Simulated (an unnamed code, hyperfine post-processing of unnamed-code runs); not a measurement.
# Reading the 7Li spectrum of LiMnO2

Calculated values: DFT, PBEsol+U, plane-wave PAW, default files (PAW set soft_2), collinear spin, scalar-relativistic (unnamed code), contact and point-dipole shifts scaled to 330 K with Θ = 0 K (a pure Curie law); spin-only moments, above the ordering temperature.

```cif
data_structure
_symmetry_space_group_name_H-M 'P 1'
_symmetry_Int_Tables_number 1
_cell_length_a 5.1394
_cell_length_b 5.2087
_cell_length_c 2.8391
_cell_angle_alpha 90.000
_cell_angle_beta 90.000
_cell_angle_gamma 90.000
_cell_volume 76.00
loop_
_atom_site_label
_atom_site_type_symbol
_atom_site_fract_x
_atom_site_fract_y
_atom_site_fract_z
_atom_site_occupancy
Mn1 Mn 0.50000 0.00000 0.28633 1
Mn2 Mn 0.00000 0.50000 0.71367 1
O3 O 0.32039 0.18126 0.78079 1
O4 O 0.17961 0.68126 0.21921 1
O5 O 0.67961 0.81874 0.78079 1
O6 O 0.82039 0.31874 0.21921 1
Li7 Li 0.00000 0.00000 0.99877 1
Li8 Li 0.50000 0.50000 0.00123 1
```

7Li MAS at 7.05 T (116.7 MHz), 62.5 kHz, 330 K; contact and dipolar shift alone, no orbital or quadrupolar part; lines under 1.5 % of the strongest are left out. NMR lines, with heights relative to the strongest:

| position (ppm) | intensity |
| --- | --- |
| -1537.4 | 1.9 |
| -1001.7 | 7.4 |
| -465.9 | 35 |
| 69.8 | 39 |
| 605.5 | 98 |
| 1141.2 | 100 |
| 1676.9 | 16 |
| 2212.7 | 2.1 |

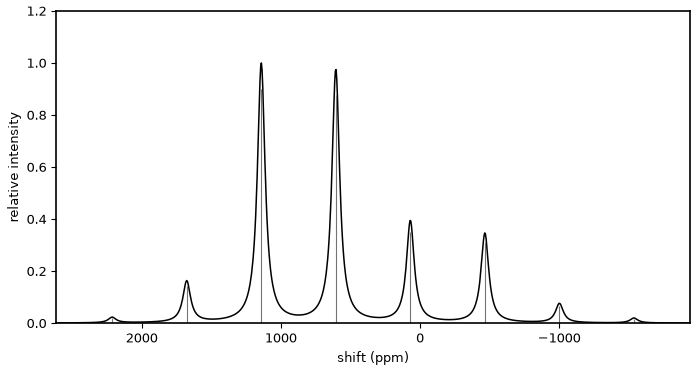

The NMR spectrum, broadened with Lorentzians of width 67 ppm; bars mark the lines.

Q: Find the isotropic shifts among the lines and assign them to the Li sites.

Sidebands are spaced by 536 ppm (the spinning rate over the resonance of 116.7 MHz). An isotropic line need not be the tallest: it is the area-weighted centre of its own family of sidebands, and the one that stays put when the rate is changed. Isotropic shifts: 605 ppm for atom 7 and the 1 atom equivalent to it (8 Mn through links of 76° (4), 86° (4) and 113 to 114° (4)), reduced anisotropy -1500 ppm.

Run time: 14 s on 4 threads of Arm Neoverse V1, shared host (unnamed code, SCF and fields at the nuclei, PBEsol+U, spin-polarised, LiMnO2, 8 atoms, k-mesh 4×4×7, cutoff 420 eV).

[Logs are printed without paths, hosts, clocks, repeated set-up lines and the standing remarks that a program may print on its own settings, such as how far it seeks lower states.]

[Hosts, paths, dates, database ids (printed as entryN), source tags and the programs' standing remarks are cut or masked in the printed files.]
